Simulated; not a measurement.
# The substitutional impurity B_Al in AlN (F-43m) at charge 0, part 2 of 2

How does the lattice of AlN (F-43m) respond to B_Al at charge 0, and which states lie at the filling edge? The model is a cell of 54 host atoms with 1 Al taken out and 1 B put in.

Plane-wave PAW DFT, r2SCAN; relaxation and single points of a defect supercell.

So far: The starting structure; Relaxation, r2SCAN.

### 3. Single point on the relaxed structure

Level of this step: plane-wave PAW DFT, r2SCAN; single point of a neutral defect supercell on the structure relaxed with r2SCAN; PAW set soft_1.

Defect states can disperse in a cell of this size, so the energy is taken again at a 2×2×2 shifted mesh, on the relaxed structure. This run also reports how far each state near the gap is spread.

The sampling is now a 2×2×2 shifted mesh.

File q0.point/input.yaml:

```yaml
crystal:
  checkpoint: "../q0.relax.run"
  host: checkpoint
basis:
  ecutwfc: 500
  xc_grid: 2
hamiltonian:
  xc: r2scan
  pseudopotentials: { kind: paw, paw: { folder: soft_1 } }
kpoints:
  mp_grid: { grid: [2, 2, 2], shift: [0.5, 0.5, 0.5] }
scf:
  occupations: { method: fermi_dirac, width: 0.01 }
  max_iter: 60
output:
  forces: true
  eigenvalues: true
  charged_corrections:
    epsilon: 4.64
    static_epsilon: 8.51
    defect_position: [0.333333, 0.666667, 0.666667]
  eigenstates: { localisation: true }
  populations: true
  band_densities: [{ bands: [v1, v1] }, { bands: [c1, c1] }]
  write_density: true
  write_potential: true
  volumetric_format: npy
  elf: true
checkpoint:
  read: "../q0.relax.run"
  write: "../q0.point.run"
  compress: false
  write_wavefunctions: false
  write_every: 100000
```

Started as:

```bash
$ dft run input.yaml --threads 4 --pin off --max-ram 7536MiB --backend cpu --events-out ev --progress --plain --runs-dir out
```

Numbers of over 12 decimals in the logs are rounded to 6 here.

What it wrote:

```text
[...]
crystal.checkpoint: the structure is that of <dir>, a `relax` run, at its step 6: its result, under r2scan at a charge of 0 e; 54 atoms read, 0 with a starting moment; crystal.structure_sha256 for this input is
[...]
Crystal: 54 atoms, lattice volume = 563.102 Å³
Basis set: ecut = 500 eV, 14331 PW (Γ), exchange–correlation on 144×144×144 points (8 copies of the dense FFT grid, shifted against one another)
Bands: 162, of which v1, the nominal top of the filled ones, is band 108 counted from 1 (107 counted from 0)
Symmetry: 1 space group operations
[...]
k-points: 4 of 8 (time reversal used)
[...]
Stability of the state it starts from, as read at its close in the unpolarized treatment: not read negative (Ritz values of 1 − χ₀K, real part plus size of imaginary part, from 0.95 to 1.3, by its mixing steps under no symmetry)
[...]
SCF iter   7: F=-24681.251148 eV  HF=-24681.251148 eV  |F-HF|=1.76e-9  |Δ(HF+E_count)|=   9.52e-9  Δρ=1.45e-6  dr2=7.74e-9  dr2_τ=9.04e-10  ethr=4.63e-11  ⟨swp⟩=12.0  Hψ=4066  notcnv=0
SCF 1 converged in 7 iterations: F = -24681.251148 eV  dr2 = 7.74e-9
[...]
SCF converged after 7 iterations
Free energy (F): -24681.251148 eV
[...]
Internal energy: -24681.251148 eV  (E = F + TS)
E sigma→0 (E₀):  -24681.251148 eV
Fermi energy:    8.760225 eV
[...]
--- Forces (eV/Å), atoms counted from 1 ---
  atom   1  Al     0.03991470     0.03567665     0.03758594
  atom   2  N     -0.03742965    -0.03724341    -0.04147536
  [... 15 atoms left out ...]
  atom  18  N     -0.09658100    -0.05040826    -0.04363018
  [... 2 atoms left out ...]
  atom  21  Al     0.02892350     0.03790406     0.04567937
  [... 1 atom left out ...]
  atom  23  Al     0.03586403     0.05605682     0.03736211
  [... 6 atoms left out ...]
  atom  30  N     -0.05597788    -0.09733625    -0.04980137
  [... 2 atoms left out ...]
  atom  33  Al     0.03620799     0.03723469     0.05666505
  atom  34  N     -0.04676374    -0.04862344    -0.09850365
  atom  35  B      0.06558647     0.05857462     0.05953702
  atom  36  N     -0.00024395     0.00068378     0.00580743
  [... 14 atoms left out ...]
  atom  51  Al     0.03632386     0.02834969     0.04617310
  [... 1 atom left out ...]
  atom  53  Al     0.05406447     0.03700239     0.03740372
  [... 1 atom left out ...]
  max |Σ_I F_I| component: 3.31e-3 eV/Å
--- Band table (eV) ---
[...]
[... further k-points left out ...]
--- Löwdin populations: 54 sites ---
  site symbol       q [e]
     0     Al      1.8897
     1      N      6.0485
  [... 15 atoms left out ...]
    17      N      5.8499
  [... 2 atoms left out ...]
    20     Al      1.8968
  [... 1 atom left out ...]
    22     Al      1.8972
  [... 6 atoms left out ...]
    29      N      5.8495
  [... 2 atoms left out ...]
    32     Al      1.8971
    33      N      5.8498
    34      B      2.6370
    35      N      5.8523
  [... 14 atoms left out ...]
    50     Al      1.8968
  [... 1 atom left out ...]
    52     Al      1.8972
  [... 1 atom left out ...]
  spilling = 0.007754 (of n_electrons = 216.000000)
--- Band densities, each state counted as filled ---
  window                                       electrons  max residual (eV)  cut levels
  bands: [v1, v1]                               2.000000             3.3e-9           1
  bands: [c1, c1]                               2.000000             1.6e-4           1
```

It took 45 s on 4 threads of Arm Neoverse V1, shared host; peak memory 2.5 GiB.

The column dr2 measures how far the density is from self-consistency, as an energy; F and HF (Harris–Foulkes) agree once it is small.

Under r2SCAN at a 2×2×2 shifted mesh the largest force component on this structure is 0.10 eV/Å.

States next to the filling edge at the first k-point, on the run's own zero (eigenstates.tsv). The participation number counts the atoms that a state is spread over, of 54; bands count from 0.

```
spin  band  energy (eV)  occupation  participation  largest share on  share
both   102        6.273        2.00           26.6               N40   0.09
both   103        6.311        2.00           24.4               N34   0.09
both   104        6.379        2.00           30.6               N36   0.08
both   105        6.379        2.00           30.6               N36   0.08
both   106        6.605        2.00           31.1               N36   0.06
both   107        6.606        2.00           31.1               N36   0.06
both   108       11.658        0.00           49.9              Al21   0.03
both   109       11.658        0.00           49.9              Al51   0.03
both   110       11.695        0.00           46.3              Al37   0.03
both   111       11.734        0.00           47.7               N36   0.04
both   112       12.378        0.00           48.4              Al23   0.03
```

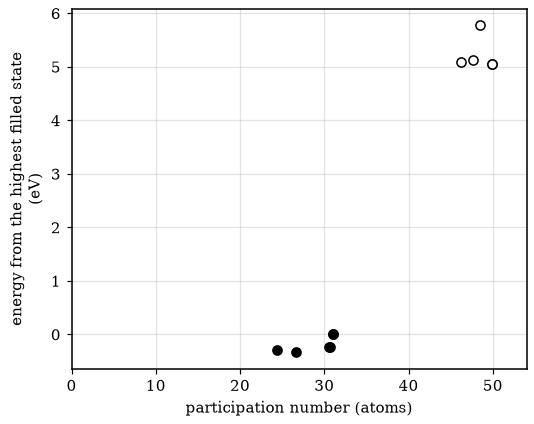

States next to the filling edge at the first k-point: energy against spread. Filled marks are occupied, open marks empty.

Under r2SCAN at the first k-point of a 2×2×2 shifted mesh, the highest filled state is spread over 31 of 54 atoms, and the lowest empty one, 5.05 eV above it, is spread over 50 of 54 atoms.

Löwdin populations of the atoms near the centre, and their excess over far atoms of the same element, which can also hold differences between inequivalent host sites (the log counts sites from 0):

```
atom  distance from the centre (Å)  electrons  excess
 B35                          0.00      2.637       -
 N34                          1.69      5.850  -0.191
 N30                          1.69      5.850  -0.191
 N18                          1.70      5.850  -0.191
 N36                          1.70      5.852  -0.189
Al53                          3.05      1.897   0.004
Al51                          3.05      1.897   0.004
Al23                          3.05      1.897   0.004
```

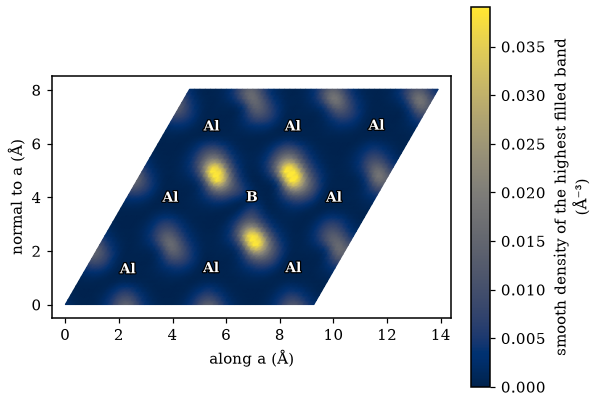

Smooth density of the highest filled band in the ac plane at fractional y = 0.667, through the centre, with atoms of Al and B within 0.45 Å of it.

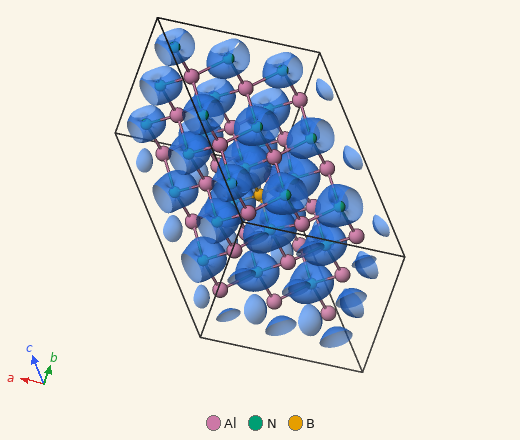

Surface of smooth density of the highest filled band = 0.0069 Å⁻³, which holds about 70 % of the integral of its size.

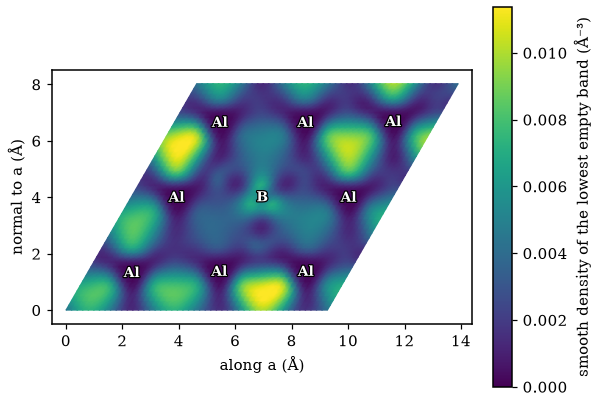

Smooth density of the lowest empty band in the ac plane at fractional y = 0.667, through the centre, with atoms of Al and B within 0.45 Å of it.

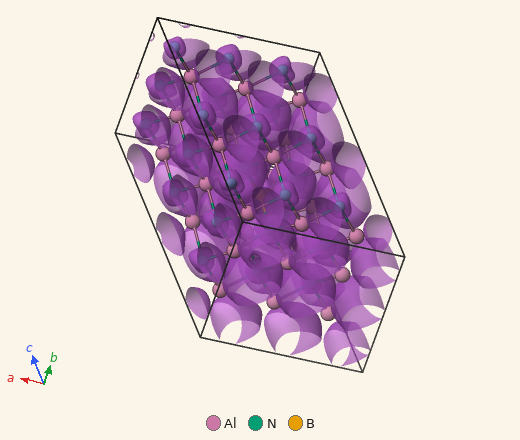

Surface of smooth density of the lowest empty band = 0.0036 Å⁻³, which holds about 70 % of the integral of its size.

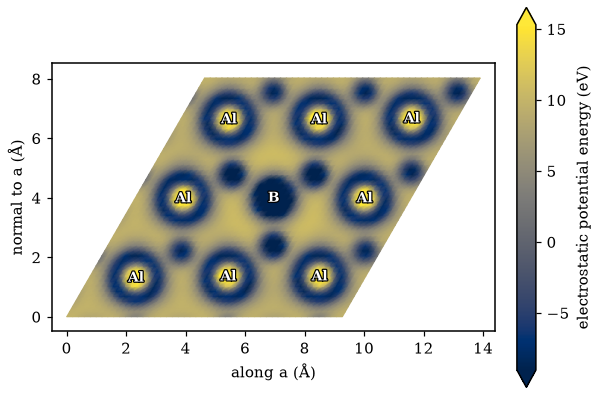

Electrostatic potential energy in the ac plane at fractional y = 0.667, through the centre, with atoms of Al and B within 0.45 Å of it. With pseudopotentials it is smooth inside the atoms' cores, unlike the true potential.

From the caveats of place-levels on the r2SCAN run of this state at a 2×2×2 shifted mesh, each cut to its opening words:

- charge 0: its alignment with the host at atomic sites is doubtful: the mean over the far sites moves by -0.1206 eV from their farther parts to their nearer, more than [...]

### 4. Outcome

```json
{"charge": "0", "total moment": "none, the run has no spin polarisation", "energy gained in the first finished relaxation of this state as set up": "2.65 eV, from the randomly displaced start", "largest displacement from the ideal sites": "0.20 Å", "neighbours of B35": "N 1.69, N 1.69, N 1.69, N 1.70, Al 3.05, Al 3.05, Al 3.05, Al 3.05, Al 3.05, Al 3.05, Al 3.05, Al 3.05, Al 3.05, Al 3.05 Å", "move of B35 off its site": "0.01 Å", "highest filled state at the first k-point": "spread over 31 of 54 atoms", "lowest empty state at the first k-point": "5.05 eV above it, spread over 50 of 54 atoms"}
```

In words: At charge 0 the cell relaxes by 2.65 eV from its start (a figure that depends in part on that start) in its first finished relaxation; after the last one (r2SCAN) atoms stand up to 0.20 Å from the ideal sites; at the first k-point the highest filled state is spread over 31 of 54 atoms and the lowest empty one lies 5.05 eV above it. place-levels (r2SCAN) holds charge 0 at 0 μB, and puts (+1/0) at 0.33 eV and (0/−1) at 4.70 eV (with band filling) above the valence top, with a gap of 3.92 eV. The energy fell by 2.645 eV from the randomly displaced start; against the sites as typed, N30 ends farthest off, by 0.20 Å, once the mean shift is taken out. Limits: r2SCAN makes the gap too small and tends to spread out bound carriers.

[Logs are printed without paths, hosts, clocks, repeated set-up lines and the standing remarks that a program may print on its own settings, such as how far it seeks lower states.]

[Hosts, paths, dates, database ids (printed as entryN), source tags and the programs' standing remarks are cut or masked in the printed files.]

[A defect's name tells the site on which it was built; relaxed atoms can leave that site.]

[For some hosts the program warned that the k-mesh of the response run may be too coarse for force constants and the static dielectric constant; such warnings are not shown here.]
